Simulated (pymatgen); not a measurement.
# Pb₃GeO₅: X-ray and neutron lines compared

Pb₃GeO₅ in the orthorhombic space group Cmm2, with a = 7.577 Å, b = 7.689 Å and c = 5.501 Å (computed by DFT). Both patterns were computed from this one structure by kinematic theory, for Cu Kα radiation (1.5418 Å) and neutrons of 2.41 Å (nuclear scattering alone). The axis d doesn’t depend on the wavelength, so lines of the same planes stand at the same place.

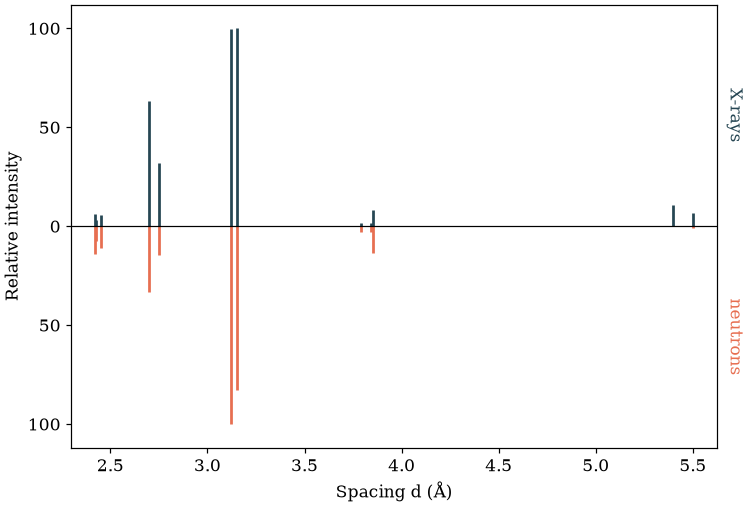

In the range that both cover, (021) (d = 3.151 Å) is the strongest line with X-rays and (201) (d = 3.120 Å) with neutrons. (220) goes from 63 % with X-rays to 33 % with neutrons. X-rays scatter from electrons, so Pb with 82 of them outweighs O with 8, and the atoms' scattering falls off towards small d. Neutrons scatter from nuclei, without such a fall-off, and with scattering lengths that have nothing to do with the number of electrons: 9.4 fm for Pb, 8.2 fm for Ge and 5.8 fm for O. The X-ray pattern was computed with B factors of 0.3 to 0.5 Å², the neutron pattern with B factors of 0.8 to 1.4 Å². Both patterns are scaled to their strongest line in the range shown; lines under about 1 % are missing. Whether Pb₃GeO₅ takes this structure at room conditions isn't tested here.

What the underlying runs cost (pymatgen, GePb3O5), all on 1 thread of Arm Neoverse V2, shared host:

| run | wall time |
| --- | --- |
| X-ray powder pattern | 1.3 s |
| neutron powder pattern | 1.2 s |
